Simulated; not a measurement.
# Absorption coefficient of InP

InP in the cubic space group F4̄3m, with a = 5.861 Å. The response was computed with r²SCAN, for independent particles, on a mesh of 10 × 10 × 10 k-points with the bands interpolated in between, with Gaussian lines of 0.17 eV full width. The curve follows from the dielectric function.

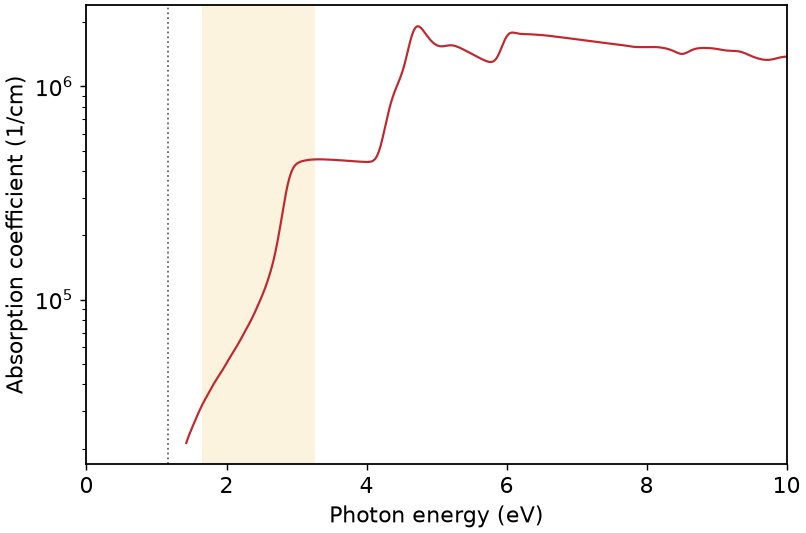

The dotted line marks the smallest vertical gap, 1.16 eV. The absorption curve is drawn from 1.4 eV on, since nearer the gap the width of the lines shapes it. At 2.5 eV the coefficient is 100000 per cm, so the intensity falls to 1/e within 97.3 nm. Visible light is shaded.

The attraction between electron and hole is left out; it would move strength to lower energies. Local fields are left out too. Since r²SCAN tends to underestimate gaps, a measured spectrum probably starts at higher energy, and what the run absorbs below the true gap is an error of the functional. Spin–orbit coupling, sizeable for In, isn't included.

Run time: 43 s on 4 threads of Intel Xeon at 2.50GHz (Skylake/Cascade Lake), shared host (SCF, optical response and bands, r2SCAN, InP, 2 atoms, k-mesh 7×7×7, cutoff 500 eV, dense mesh 10×10×10).
